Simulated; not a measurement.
# HgSe₀.₇₀₃S₀.₂₉₇: bonds in an alloy

A zinc-blende alloy, HgSe₀.₇₀₃S₀.₂₉₇, in a cell of 128 atoms, relaxed to a mean lattice constant of 6.180 Å. Computed with PBE (a plane-wave cutoff of 420 eV and 2 × 2 × 1 k-points). The mixed sites were filled with the most evenly mixed of several hundred random fillings, and cell and atoms were relaxed.

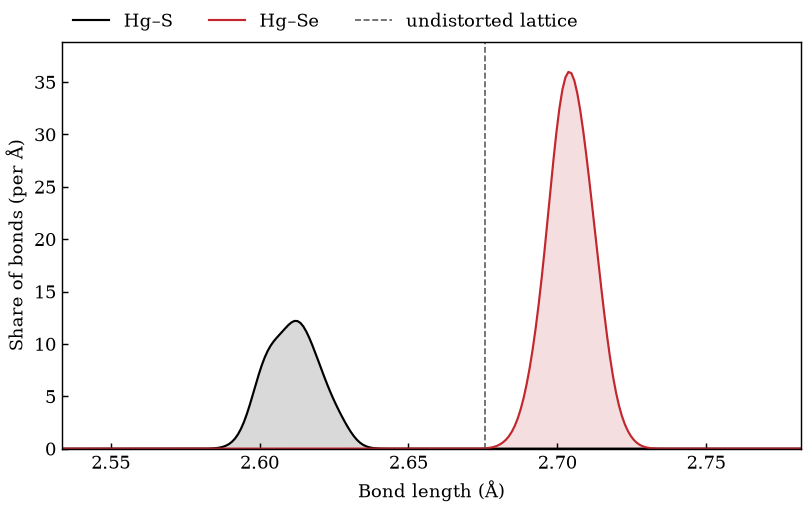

Hg–S bonds average 2.611 Å and Hg–Se bonds 2.704 Å. On the undistorted lattice of this size all of them would measure 2.676 Å (dashed). Diffraction measures that mean lattice, while each kind of bond stays nearer to its own length. The curves are smoothed by 0.004 Å.

Run time: 24 s on 1 × NVIDIA GB200 (shared by up to 2 runs) with 32 threads of Arm Neoverse V2, shared host (cell relaxation, PBE, Hg64Se45S19, 128 atoms, k-mesh 2×2×1, cutoff 420 eV).
